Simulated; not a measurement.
# KI (Pm-3m): phonons and vibrational spectra, part 2 of 3

Wanted: phonon frequencies of KI (Pm-3m) and what follows from them.

DFT LDA, scalar-relativistic, plane waves, PAW; PAW set soft_1.

So far. Step 3 (Relaxation): Little changed from the start: no atom moved by 0.005 Å and no cell edge by 0.1 %. The relaxed cell has a = 4.121 Å (conventional setting).

## (4) Relaxing to small forces for the phonons

Phonons need a cell at rest on their own settings, so the relaxation is repeated with tight tolerances on forces and stress on the k mesh and occupations of the first response run.

input.yaml

```yaml
crystal:
  lattice:
    - [4.1212982308, 0.0, 0.0]
    - [0.0, 4.1212982308, 0.0]
    - [0.0, 0.0, 4.1212982308]
  atoms:
    - { symbol: K, position: [0.0, 0.0, 0.0] }
    - { symbol: I, position: [0.5, 0.5, 0.5] }
kpoints:
  mp_grid: { grid: [8, 8, 8] }
hamiltonian:
  xc: lda
  pseudopotentials: { kind: paw, paw: { folder: soft_1 }, xc_functional: pbe }
scf:
  occupations: { method: fixed }
output:
  forces: true
  stress: true
  eigenvalues: true
  write_density: true
  write_potential: true
  elf: true
  volumetric_format: npy
relax:
  adjacent_minimum: "off"
  f_tol: 0.001
  max_steps: 60
  cell: { stress_tol: 0.01 }
```

Command:

```sh
dft run input.yaml --threads 4 --pin off --max-ram 10240MiB --backend cpu --events-out ev --progress --plain --runs-dir out
```

Numbers of over 12 decimals in the logs are rounded to 6 here.

What it wrote:

```text
[...]
Crystal: 2 atoms, lattice volume = 70.001 Å³
Basis set: ecut = 420 eV, 1357 PW (Γ)
Bands: 17, of which v1, the nominal top of the filled ones, is band 13 counted from 1 (12 counted from 0)
Symmetry: 48 space group operations
[...]
k-points: 35 of 512
[...]
k-point 34: bands = [... 9 lower, -6.0075, 2.8036, 2.8036, 2.8036, 10.3878, 10.3878, 10.3878, 13.9785]
--- Relaxed structure (1 steps of the walk, 1 accepted, 1 SCFs on fresh bases) ---
[...]
cell:  # Å, volume = 70.0007 Å³
    - [4.1212982308, 0.0, 0.0]
    - [0.0, 4.1212982308, 0.0]
    - [0.0, 0.0, 4.1212982308]
  atoms:
    - { symbol: K, position: [0.0, 0.0, 0.0] }
    - { symbol: I, position: [0.5, 0.5, 0.5] }
[key lines of the parts left out:]
SCF converged after 6 iterations
Free energy (F): -8855.113114 eV
Fermi energy:    4.893675 eV
P = ⅓ Tr σ = -0.0099 GPa (-0.099 kbar)
```

Run time: 1.2 s. Hardware: 4 threads of Intel Xeon Platinum 8488C (Sapphire Rapids), shared host; peak memory 0.4 GiB; 4 s of CPU time.

Little changed from the start: no atom moved by 0.005 Å and no cell edge by 0.1 %.

Numbers from this step:

| Property | Result |
| --- | --- |
| pressure | -0.009898 GPa |
| direct gap on mesh | 3.533 eV |

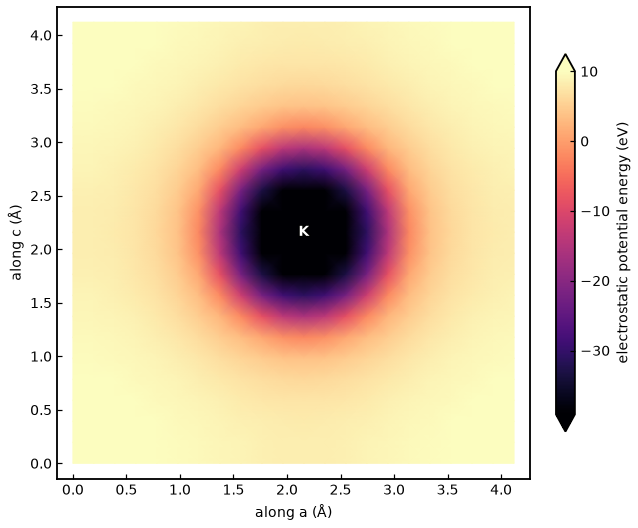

Electrostatic potential energy in the ac plane at fractional y = 0.000, with atoms of K within 0.2 Å of it. With pseudopotentials it is smooth inside the atoms' cores, unlike the true potential. The map starts off the cell's origin, so that atoms lie inside it.

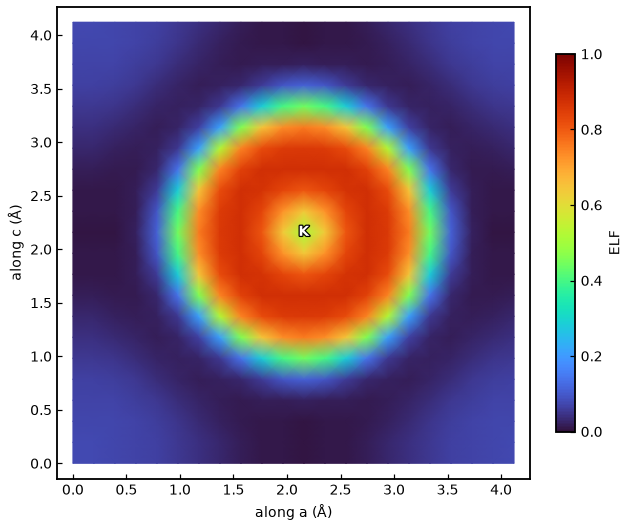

ELF in the ac plane at fractional y = 0.000, with atoms of K within 0.2 Å of it. It is the smooth field of the valence electrons, not physical close to the nuclei. The map starts off the cell's origin, so that atoms lie inside it.

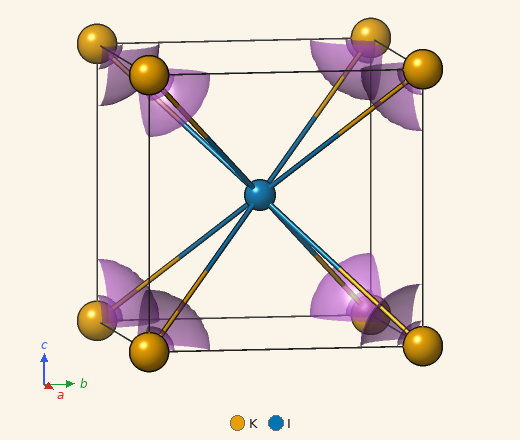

Surface of ELF = 0.8.

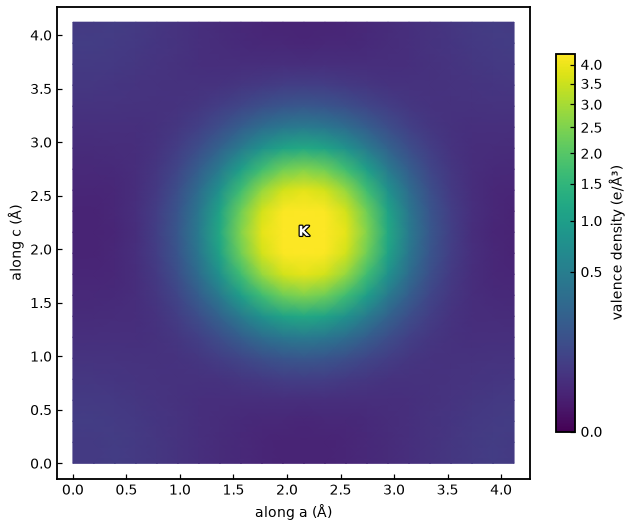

Valence density in the ac plane at fractional y = 0.000, with atoms of K within 0.2 Å of it. It is the smooth field of the valence electrons, not physical close to the nuclei. The map starts off the cell's origin, so that atoms lie inside it. The colour scale is stretched toward low values.

The forces vanish by symmetry and the pressure is -0.010 GPa, within the tolerances set. The cell now holds 35.00 Å³/atom.

## (5) Linear response at the zone centre

The zone centre comes first: it holds the modes that light can see, as far as symmetry allows. The response to a homogeneous field gives the Born charges and the dielectric tensor.

input.yaml, the sections that differ from step 4:

```yaml
output:
  eigenvalues: true
phonons:
  method: dfpt
  dielectric: true
  rigid_motions: translations
# crystal, kpoints, hamiltonian, scf: as in step 4
# relax: removed
```

What it wrote:

```text
[...]
Crystal: 2 atoms, lattice volume = 70.001 Å³
Basis set: ecut = 420 eV, 1357 PW (Γ), exchange–correlation on 60×60×60 points (8 copies of the dense FFT grid, shifted against one another)
Bands: 17, of which v1, the nominal top of the filled ones, is band 13 counted from 1 (12 counted from 0)
Symmetry: 48 space group operations
k-points: 75 of 512 (irreducible under 8 space group operations, time reversal used)
[...]
SCF iter   1: F=—  HF=-8856.382699 eV  |F-HF|=—  |Δ(HF+E_count)|=         —  Δρ=4.63e-2  dr2=3.00e0  ethr=3.10e-3  ⟨swp⟩=4.1  Hψ=5768  notcnv=0  defer=114
[...]
SCF iter   9: F=-8855.113114 eV  HF=-8855.113114 eV  |F-HF|=7.28e-12  |Δ(HF+E_count)|=  3.49e-10  Δρ=1.19e-7  dr2=7.97e-12  ethr=1.00e-12  ⟨swp⟩=12.7  Hψ=9758  notcnv=0
SCF 1 converged in 9 iterations: F = -8855.113114 eV  dr2 = 7.97e-12
[...]
DFPT response loops at Γ: preconditioner auto → none (the input reference at scf.mixing.eps_inf says where Resta's filter doesn't serve); β = 0.50; Broyden in place of MSR1
── the response to a field inside a basis, on 8×8×8 k-points: an SCF that follows is theirs, and a resumed run solves both again ──
Bands: 14, of which v1, the nominal top of the filled ones, is band 13 counted from 1 (12 counted from 0)
k-points: 20 of 512
[...]
Eigensolver: Dense (20 Hₖ)
SCF iter   1: F=—  HF=-8855.106684 eV  |F-HF|=—  |Δ(HF+E_count)|=         —  Δρ=9.08e-5  dr2=1.29e-6  ethr=1.00e-1
[...]
SCF iter   3: F=-8855.106685 eV  HF=-8855.106685 eV  |F-HF|=3.75e-9  |Δ(HF+E_count)|=   3.08e-7  Δρ=5.93e-6  dr2=1.29e-8  ethr=1.25e-9
SCF 1 converged in 3 iterations: F = -8855.106685 eV  dr2 = 1.29e-8
[...]
SCF converged after 9 iterations
Free energy (F): -8855.113114 eV
[...]
Internal energy: -8855.113114 eV  (E = F + TS)
E sigma→0 (E₀):  -8855.113114 eV
Fermi energy:    4.893675 eV
[...]
--- Band table (eV; the first three rows and the last of 75) ---
  k-point 0: bands = [... 9 lower, -6.7266, 4.4536, 4.4536, 4.4536, 8.2159, 9.1788, 9.1788, 13.2545]
  k-point 1: bands = [... 9 lower, -6.6380, 3.9361, 4.4615, 4.4615, 8.6138, 9.2998, 9.6808, 13.1931]
  k-point 2: bands = [... 9 lower, -6.4459, 3.0228, 4.4802, 4.4802, 9.2894, 9.6569, 10.9225, 13.1282]
  k-point 74: bands = [... 9 lower, -6.0075, 2.8036, 2.8036, 2.8036, 10.3878, 10.3878, 10.3878, 13.9785]
--- Phonons (Γ-DFPT): 2 representative perturbations + reference, on 75 of 512 k-points (Σ response iterations 6) ---
  k mesh reduced under 8 symmetry operations, with k and −k counted as one. Each operation leaves every solved perturbation unchanged. A smaller set is not considered because the run solves the response to a homogeneous field
  ASR residual: 1.810e-5 → 0.000e0 eV/Å²; symmetrization residual: 6.659e-6 eV/Å²
  ASR residual per site (eV/Å²): 5.48e-6 1.81e-5
  Γ frequencies (cm⁻¹): 0.00 0.00 0.00 88.12 88.12 88.12
  ε∞ (high-frequency dielectric tensor):
        3.574481    -0.000000     0.000000
       -0.000000     3.574481     0.000000
        0.000000     0.000000     3.574481
  ε⁰ (static dielectric tensor: ions relaxed, cell fixed):
        8.106744     0.000000     0.000000
        0.000000     8.106744     0.000000
        0.000000     0.000000     8.106744
  ε⁰ − ε∞ (ionic part):
        4.532263     0.000000     0.000000
        0.000000     4.532263     0.000000
        0.000000     0.000000     4.532263
  softest optical mode at Γ: 88.12 cm⁻¹; the repairs (sum rule, projections) moved no ω² at Γ by more than (0.56 cm⁻¹)²
  Born effective charges Z* (e; rows j = field, columns β = displacement):
    site 0:
         1.22329    0.00000    0.00000
         0.00000    1.22329    0.00000
         0.00000    0.00000    1.22329
    site 1:
        -1.22329   -0.00000    0.00000
        -0.00000   -1.22329    0.00000
         0.00000    0.00000   -1.22329
  Z* charge neutrality: 6.610e-4 e pre-enforcement
  solved inside a basis spanned on kpoints, on 8×8×8 k-points, its susceptibility summed on 12×12×12: ε∞ is read to err by 9.0e-3, Z* by 1.8e-2 e (field_mesh: kpoints solves on kpoints); Z* is corrected for what the basis lacks
  optical modes at Γ without the LO–TO term, one row a degenerate level:
      ω (cm⁻¹)  modes    IR ((D/Å)²/amu)
         88.12      3             3.4651
  optical modes at Γ + LO–TO along q̂ = [1.0000, 0.0000, 0.0000]:
      ω (cm⁻¹)  modes    IR ((D/Å)²/amu)
         88.12      2             2.3101
        132.71      1             1.1550
  optical modes at Γ + LO–TO along q̂ = [0.0000, 1.0000, 0.0000]:
      ω (cm⁻¹)  modes    IR ((D/Å)²/amu)
         88.12      2             2.3101
        132.71      1             1.1550
  optical modes at Γ + LO–TO along q̂ = [0.0000, 0.0000, 1.0000]:
      ω (cm⁻¹)  modes    IR ((D/Å)²/amu)
         88.12      2             2.3101
        132.71      1             1.1550
```

Elapsed: 10 s, on 4 threads; peak memory 0.66 GiB.

In the SCF lines HF is the Harris–Foulkes energy and dr2 the Hartree energy of the density residual, in eV; the loop may stop once dr2 is under the threshold and the program's other checks hold. Hψ counts applications of the Hamiltonian.

Numbers from this step:

- sum-rule residual before enforcement: 1.81e-5 eV/Å²
- miss of the charge sum rule: 6.61e-4 e
- estimated error of the dielectric tensor: 0.008984
- estimated error of the Born charges: 0.01784 e
- point group: m-3m
- highest optical mode at the zone centre (no LO-TO term): 88.12 cm⁻¹
- lowest optical zone-centre mode: 88.12 cm⁻¹
- mean high-frequency dielectric constant: 3.575
- largest Born charge (third of the trace): 1.223 e
- mean static dielectric constant: 8.107
- top of the zone-centre spectrum with the field: 132.7 cm⁻¹

Without the LO-TO term. Patterns of degenerate modes are one choice out of their space. Modes at Γ, with each element's share of the kinetic energy:

| mode | frequency (cm⁻¹) | symmetry | K % | I % |
| --- | --- | --- | --- | --- |
| 1 | 0.0 | acoustic | 24 | 76 |
| 2 | 0.0 | acoustic | 24 | 76 |
| 3 | 0.0 | acoustic | 24 | 76 |
| 4 | 88.1 | T1u | 76 | 24 |
| 5 | 88.1 | T1u | 76 | 24 |
| 6 | 88.1 | T1u | 76 | 24 |

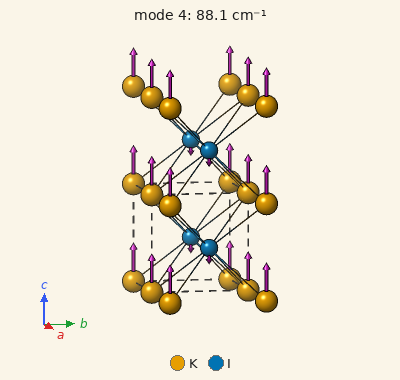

Displacement patterns of mode 4 at Γ; arrows are exaggerated. 2×1×2 cells are drawn. Some periodic images of atoms are drawn too.

Optical modes at the zone centre, without and with the macroscopic field of the longitudinal modes; each column is sorted by frequency, so a row need not hold one and the same mode. Modes with and without the field, by row:

| rank among optical modes | no field (cm⁻¹) | q along (1, 0, 0) (cm⁻¹) |
| --- | --- | --- |
| 1 | 88.1 | 88.1 |
| 2 | 88.1 | 88.1 |
| 3 | 88.1 | 132.7 |

Born charge (rows field, columns displacement) (e), principal values of the symmetric part by kind of site:

| atom | atoms with these values | low | middle | high | mean |
| --- | --- | --- | --- | --- | --- |
| K1 | 1 | 1.22 | 1.22 | 1.22 | 1.22 |
| I2 | 1 | -1.22 | -1.22 | -1.22 | -1.22 |

In full for I2:

```
-1.22  0.00  0.00
 0.00 -1.22  0.00
 0.00  0.00 -1.22
```

High-frequency dielectric tensor:

```
3.57 0.00 0.00
0.00 3.57 0.00
0.00 0.00 3.57
```

Static dielectric tensor (ions relaxed, fixed cell):

```
8.11 0.00 0.00
0.00 8.11 0.00
0.00 0.00 8.11
```

Transverse modes. Infrared lines, with heights relative to the strongest:

| position (cm⁻¹) | label | relative intensity |
| --- | --- | --- |
| 88 | T1u | 100 |

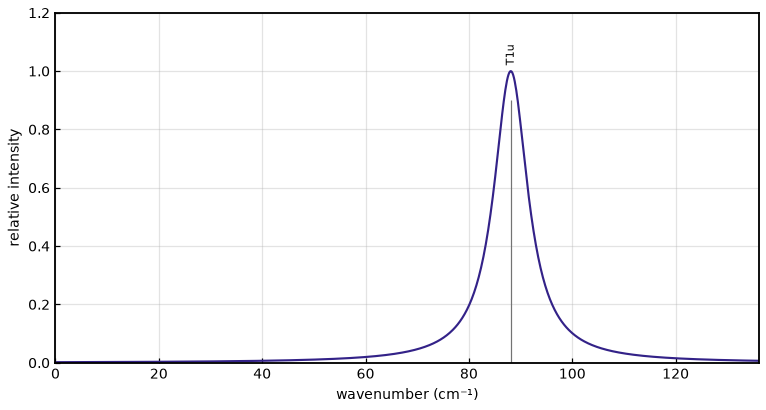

The infrared spectrum, broadened with Lorentzians of width 8 cm⁻¹; bars mark the lines.

Before it was imposed, the acoustic sum rule was missed by 1.8e-5 eV/Å² and the charge sum rule by 6.6e-4 e. Small misses are needed for a sound result but don't prove that mesh and cutoff are converged. The lowest optical mode is real, 88.1 cm⁻¹.

(Part 2 of 3 ends here.)

[Logs are printed without paths, hosts, clocks, repeated set-up lines and the standing remarks that a program may print on its own settings, such as how far it seeks lower states.]

[Hosts, paths, dates, database ids (printed as entryN), source tags and the programs' standing remarks are cut or masked in the printed files.]
